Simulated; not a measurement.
# C₉H₅FeNO₄: single points with varied inputs

How do the results and run time of C₉H₅FeNO₄ respond when the settings are drawn wide?

Method: the settings change from run to run; program: unnamed code, Gaussian basis.

**1. The geometry**

The geometry comes from an earlier relaxation with PBE0-D4 in a triple-zeta def2 set; it is a stationary point, not always the lowest conformer.

SMILES `[O+]#[C][Fe-5]([C]#[O+])([C]#[O+])([C]#[O+])[n+]1ccccc1`, 20 atoms, charge 0, spin multiplicity 1.

Atoms are counted from 1 here; the program's logs count them from 0.

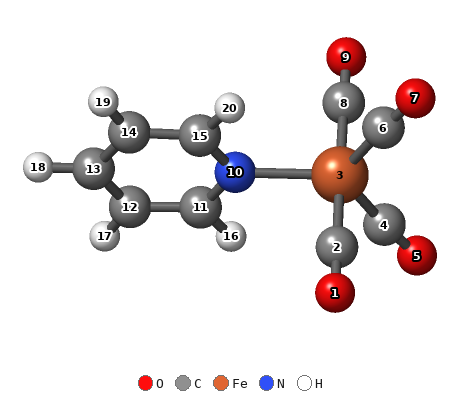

The geometry (oxygen red, carbon grey, iron orange, nitrogen blue, hydrogen white); atoms are numbered from 1 in the order of the file.

**2. B97/6-31G**

This run has finite nuclei, a point charge of 2.00 e beside it, high accuracy.

The input, in.yaml:

```yaml
crystal:
  periodic: [false, false, false]
  atoms:
    - {symbol: O, position_ang: [2.652722, -0.040691, -2.179175]}
    - {symbol: C, position_ang: [1.606211, 0.327937, -1.919811]}
    - {symbol: Fe, position_ang: [-0.043577, 0.909236, -1.511020]}
    - {symbol: C, position_ang: [-0.670917, 0.136957, -2.965538]}
    - {symbol: O, position_ang: [-1.063926, -0.294492, -3.953169]}
    - {symbol: C, position_ang: [0.541078, 2.571509, -1.535561]}
    - {symbol: O, position_ang: [0.902749, 3.655828, -1.632857]}
    - {symbol: C, position_ang: [-1.693831, 1.500588, -1.118896]}
    - {symbol: O, position_ang: [-2.740642, 1.875675, -0.870225]}
    - {symbol: N, position_ang: [0.007191, -0.148244, 0.246280]}
    - {symbol: C, position_ang: [-0.433762, -1.408250, 0.302946]}
    - {symbol: C, position_ang: [-0.417128, -2.154814, 1.466549]}
    - {symbol: C, position_ang: [0.075645, -1.579621, 2.625154]}
    - {symbol: C, position_ang: [0.533515, -0.274470, 2.570601]}
    - {symbol: C, position_ang: [0.482017, 0.403490, 1.366723]}
    - {symbol: H, position_ang: [-0.810102, -1.819197, -0.624734]}
    - {symbol: H, position_ang: [-0.787698, -3.171751, 1.452906]}
    - {symbol: H, position_ang: [0.102337, -2.138088, 3.553312]}
    - {symbol: H, position_ang: [0.928904, 0.223629, 3.446520]}
    - {symbol: H, position_ang: [0.829214, 1.424781, 1.280003]}
basis:
  gaussian: {orbitals: 6-31G, nuclear_model: gaussian, point_charges: [{charge: 2.00, position_ang: [5.874, 0.826, 0.958]}]}
hamiltonian: {xc: {name: B97}}
accuracy: high
output: {forces: true}
```

On the command line:

```sh
$ dft run in.yaml --threads 11 --pin off --events-out ev --progress --plain --max-ram 110592MiB --backend cpu
```

The log of the run (excerpt; [...] marks lines left out):

```text
Functional definition: B97
  name "B97"
  cite "Becke, J. Chem. Phys. 107, 8554 (1997) doi:10.1063/1.475007"
[...]
      + integral(e_c_pw_opposite_spin*poly(b97_u_opposite, cos0, cos1, cos2))
4127 factors; integrals over basis functions are off by at most 3.4e-8 eV
[...]
mean field -53461.22461024 eV, -1964.6637671069 hartree, gradient 1.4e-8 eV, S^2 0.000000; 0 other end points of the search recorded, 0 dependent functions left out
[...]
reference -53461.22461471 eV, -1964.6637672710 hartree; 62, 62 occupied and 103, 103 virtual orbitals, 4127 factors
Total energy: -53461.22461471 eV, -1964.6637672710 hartree
Atom 0 at     2.652722    -0.040691    -2.179175 Å, force     5.068847    -1.606589    -0.865936 eV/Å
Atom 1 at     1.606211     0.327937    -1.919811 Å, force    -5.323128     1.702382     1.124340 eV/Å
Atom 2 at    -0.043577     0.909236    -1.511020 Å, force     1.156694     0.031107    -0.052974 eV/Å
Atom 3 at    -0.670917     0.136957    -2.965538 Å, force     0.836358     1.002797     2.418944 eV/Å
Atom 4 at    -1.063926    -0.294492    -3.953169 Å, force    -1.004027    -1.114719    -2.641560 eV/Å
Atom 5 at     0.541078     2.571509    -1.535561 Å, force    -1.349228    -3.560474     0.349050 eV/Å
Atom 6 at     0.902749     3.655828    -1.632857 Å, force     1.304309     3.593022    -0.341054 eV/Å
Atom 7 at    -1.693831     1.500588    -1.118896 Å, force     2.567679    -0.952006    -0.618702 eV/Å
Atom 8 at    -2.740642     1.875675    -0.870225 Å, force    -2.922576     1.035808     0.729693 eV/Å
Atom 9 at     0.007191    -0.148244     0.246280 Å, force    -0.058468     0.528341    -0.892111 eV/Å
Atom 10 at    -0.433762    -1.408250     0.302946 Å, force    -0.594232    -0.889440    -0.945025 eV/Å
Atom 11 at    -0.417128    -2.154814     1.466549 Å, force    -0.263665    -0.738319    -0.026818 eV/Å
Atom 12 at     0.075645    -1.579621     2.625154 Å, force     0.015628    -0.576894     0.813644 eV/Å
Atom 13 at     0.533515    -0.274470     2.570601 Å, force     0.412263     0.455363     0.467556 eV/Å
Atom 14 at     0.482017     0.403490     1.366723 Å, force     0.581705     1.075679     0.433868 eV/Å
Atom 15 at    -0.810102    -1.819197    -0.624734 Å, force    -0.056063    -0.080967     0.002068 eV/Å
Atom 16 at    -0.787698    -3.171751     1.452906 Å, force    -0.053915    -0.074212     0.015549 eV/Å
Atom 17 at     0.102337    -2.138088     3.553312 Å, force    -0.048594    -0.049337     0.087467 eV/Å
Atom 18 at     0.928904     0.223629     3.446520 Å, force    -0.062073     0.063860     0.170250 eV/Å
Atom 19 at     0.829214     1.424781     1.280003 Å, force    -0.099164     0.149513     0.038460 eV/Å
Dipole moment:    -0.732972    -1.009300     1.298196 e Å
```

Run time: 20 s. Hardware: 11 threads of AMD EPYC 7R13, shared host; peak memory 1.8 GiB.

Largest force 5.701 eV/Å, dipole 8.65 D.

**3. B3LYP/def2-TZVPD**

in.yaml: that of step 2 with these lines changed.

```diff
@@ -24,5 +24,4 @@
 basis:
-  gaussian: {orbitals: 6-31G, nuclear_model: gaussian, point_charges: [{charge: 2.00, position_ang: [5.874, 0.826, 0.958]}]}
-hamiltonian: {xc: {name: B97}}
-accuracy: high
+  gaussian: {orbitals: def2-TZVPD}
+hamiltonian: {xc: {name: B3LYP}}
 output: {forces: true}
```

On the command line:

```sh
$ dft run in.yaml --threads 11 --pin off --events-out ev --progress --plain --max-ram 110592MiB --backend cuda --devices 0, --max-vram 75GiB
```

The log of the run (excerpt; [...] marks lines left out):

```text
Functional definition: B3LYP
  name "B3LYP"
  cite "Stephens, Devlin, Chabalowski & Frisch, J. Phys. Chem. 98, 11623 (1994) doi:10.1021/j100096a001"
  cite "Becke, Phys. Rev. A 38, 3098 (1988) doi:10.1103/PhysRevA.38.3098"
  cite "Lee, Yang & Parr, Phys. Rev. B 37, 785 (1988) doi:10.1103/PhysRevB.37.785"
  cite "Vosko, Wilk & Nusair, Can. J. Phys. 58, 1200 (1980) doi:10.1139/p80-159"
[...]
3263 factors; their error is unknown
[...]
mean field -53489.91970762 eV, -1965.7182924852 hartree, gradient 3.0e-5 eV, S^2 0.000000; 0 other end points of the search recorded, 0 dependent functions left out
[...]
reference -53489.92017007 eV, -1965.7183094801 hartree; 62, 62 occupied and 561, 561 virtual orbitals, 3263 factors
Total energy: -53489.92017007 eV, -1965.7183094801 hartree
Atom 0 at     2.652722    -0.040691    -2.179175 Å, force     0.340889    -0.120159    -0.084599 eV/Å
[...]
Atom 10 at    -0.433762    -1.408250     0.302946 Å, force    -0.124201    -0.230632    -0.169469 eV/Å
Atom 11 at    -0.417128    -2.154814     1.466549 Å, force    -0.073406    -0.204742     0.002361 eV/Å
Atom 12 at     0.075645    -1.579621     2.625154 Å, force     0.005830    -0.123305     0.205033 eV/Å
Atom 13 at     0.533515    -0.274470     2.570601 Å, force     0.078613     0.095698     0.178838 eV/Å
Atom 14 at     0.482017     0.403490     1.366723 Å, force     0.123107     0.260837     0.119109 eV/Å
Atom 15 at    -0.810102    -1.819197    -0.624734 Å, force     0.012567    -0.011209     0.068368 eV/Å
Atom 16 at    -0.787698    -3.171751     1.452906 Å, force     0.013645     0.035054     0.003794 eV/Å
Atom 17 at     0.102337    -2.138088     3.553312 Å, force    -0.000997     0.021737    -0.036158 eV/Å
Atom 18 at     0.928904     0.223629     3.446520 Å, force    -0.014362    -0.020121    -0.028604 eV/Å
Atom 19 at     0.829214     1.424781     1.280003 Å, force    -0.009535    -0.055410     0.042439 eV/Å
Dipole moment:     0.037832    -0.788988     1.311155 e Å
```

Run time: 3.7 s. Hardware: 1 × H100 with 11 threads of AMD EPYC 7R13, shared host.

Largest force 0.377 eV/Å, dipole 7.35 D.

**4. RPBE/def2-mTZVP**

in.yaml: that of step 3 with these lines changed.

```diff
@@ -24,4 +24,4 @@
 basis:
-  gaussian: {orbitals: def2-TZVPD}
-hamiltonian: {xc: {name: B3LYP}}
+  gaussian: {orbitals: def2-mTZVP}
+hamiltonian: {xc: {name: RPBE}}
 output: {forces: true}
```

Launched as before.

The log of the run (excerpt; [...] marks lines left out):

```text
Functional definition: RPBE
  name "RPBE"
  cite "Hammer, Hansen & Nørskov, Phys. Rev. B 59, 7413 (1999) doi:10.1103/PhysRevB.59.7413"
  cite "Perdew, Burke & Ernzerhof, Phys. Rev. Lett. 77, 3865 (1996) doi:10.1103/PhysRevLett.77.3865"
[...]
2982 factors; their error is unknown
[...]
mean field -53488.57940512 eV, -1965.6690372767 hartree, gradient 1.1e-5 eV, S^2 0.000000; 0 other end points of the search recorded, 0 dependent functions left out
[...]
reference -53488.57946609 eV, -1965.6690395174 hartree; 62, 62 occupied and 272, 272 virtual orbitals, 2982 factors
Total energy: -53488.57946609 eV, -1965.6690395174 hartree
Atom 0 at     2.652722    -0.040691    -2.179175 Å, force     2.710495    -0.952043    -0.676685 eV/Å
Atom 1 at     1.606211     0.327937    -1.919811 Å, force    -2.286488     0.803616     0.570023 eV/Å
[...]
Atom 10 at    -0.433762    -1.408250     0.302946 Å, force    -0.303072    -0.584024    -0.377244 eV/Å
Atom 11 at    -0.417128    -2.154814     1.466549 Å, force    -0.158982    -0.442208     0.003407 eV/Å
Atom 12 at     0.075645    -1.579621     2.625154 Å, force     0.013876    -0.291397     0.484388 eV/Å
Atom 13 at     0.533515    -0.274470     2.570601 Å, force     0.170170     0.208248     0.385392 eV/Å
Atom 14 at     0.482017     0.403490     1.366723 Å, force     0.301926     0.614495     0.326477 eV/Å
Atom 15 at    -0.810102    -1.819197    -0.624734 Å, force    -0.108834    -0.142576    -0.232903 eV/Å
Atom 16 at    -0.787698    -3.171751     1.452906 Å, force    -0.112618    -0.308525    -0.005010 eV/Å
Atom 17 at     0.102337    -2.138088     3.553312 Å, force     0.008054    -0.167702     0.278688 eV/Å
Atom 18 at     0.928904     0.223629     3.446520 Å, force     0.120108     0.151895     0.265325 eV/Å
Atom 19 at     0.829214     1.424781     1.280003 Å, force     0.102362     0.275256     0.012462 eV/Å
Dipole moment:     0.036675    -0.764797     1.270957 e Å
```

Run time: 2 s. Hardware: 1 × H100 with 11 threads of AMD EPYC 7R13, shared host.

Largest force 2.952 eV/Å, dipole 7.13 D.

**5. PBE0-DH/def2-TZVPP**

Options: atoms shaken by 0.03 Å, the search for lower states set to off.

The input, in.yaml:

```yaml
crystal:
  periodic: [false, false, false]
  atoms:
    - {symbol: O, position_ang: [2.629509, -0.056867, -2.152874]}
    - {symbol: C, position_ang: [1.634069, 0.291492, -1.887411]}
    - {symbol: Fe, position_ang: [-0.002440, 0.897726, -1.475202]}
    - {symbol: C, position_ang: [-0.665564, 0.164863, -2.949551]}
    - {symbol: O, position_ang: [-1.070781, -0.356862, -3.973722]}
    - {symbol: C, position_ang: [0.504782, 2.590534, -1.524829]}
    - {symbol: O, position_ang: [0.943582, 3.671653, -1.677804]}
    - {symbol: C, position_ang: [-1.726242, 1.517896, -1.085299]}
    - {symbol: O, position_ang: [-2.710267, 1.919409, -0.902962]}
    - {symbol: N, position_ang: [0.028390, -0.168788, 0.278236]}
    - {symbol: C, position_ang: [-0.414953, -1.397261, 0.312483]}
    - {symbol: C, position_ang: [-0.457902, -2.173441, 1.411406]}
    - {symbol: C, position_ang: [0.059898, -1.568223, 2.572187]}
    - {symbol: C, position_ang: [0.509593, -0.235583, 2.546538]}
    - {symbol: C, position_ang: [0.450523, 0.401484, 1.341051]}
    - {symbol: H, position_ang: [-0.807553, -1.801976, -0.613955]}
    - {symbol: H, position_ang: [-0.802090, -3.167610, 1.460974]}
    - {symbol: H, position_ang: [0.065973, -2.149728, 3.494195]}
    - {symbol: H, position_ang: [0.974614, 0.203733, 3.478402]}
    - {symbol: H, position_ang: [0.878478, 1.473751, 1.268861]}
basis:
  gaussian: {orbitals: def2-TZVPP}
hamiltonian: {xc: {name: PBE0-DH}}
scf: {lower_state_search: off}
```

Launched as before.

The log of the run (excerpt; [...] marks lines left out):

```text
Functional definition: PBE0-DH
  name "PBE0-DH"
  cite "Brémond & Adamo, J. Chem. Phys. 135, 024106 (2011) doi:10.1063/1.3604569"
  cite "Perdew, Burke & Ernzerhof, Phys. Rev. Lett. 77, 3865 (1996) doi:10.1103/PhysRevLett.77.3865"
[...]
3630 factors; integrals over basis functions are off by at most 1.1e-3 eV
[...]
mean field -53443.40237330 eV, -1964.0088119794 hartree, gradient 3.1e-6 eV, S^2 0.000000; 0 other end points of the search recorded, 0 dependent functions left out
19 core orbitals not correlated: weight in the atoms' cores, before any rotation towards them, 1.000 or more for the frozen orbitals, at most 0.000 for the correlated occupied ones
reference -53443.40240004 eV, -1964.0088129622 hartree; 43, 43 occupied and 506, 506 virtual orbitals, 3630 factors
second order -125.39309781 eV of doubles, -0.00000000 eV of singles
Total energy: -53459.07653726 eV, -1964.5848268809 hartree
Checks for a lower state left out: stability, starts, cluster_reference, orbital_swaps, neighbouring_geometries, increment
```

Run time: 3.6 s. Hardware: 1 × H100 with 11 threads of AMD EPYC 7R13, shared host; peak host memory 3.5 GiB.

(Part 1 of 2 ends here.)
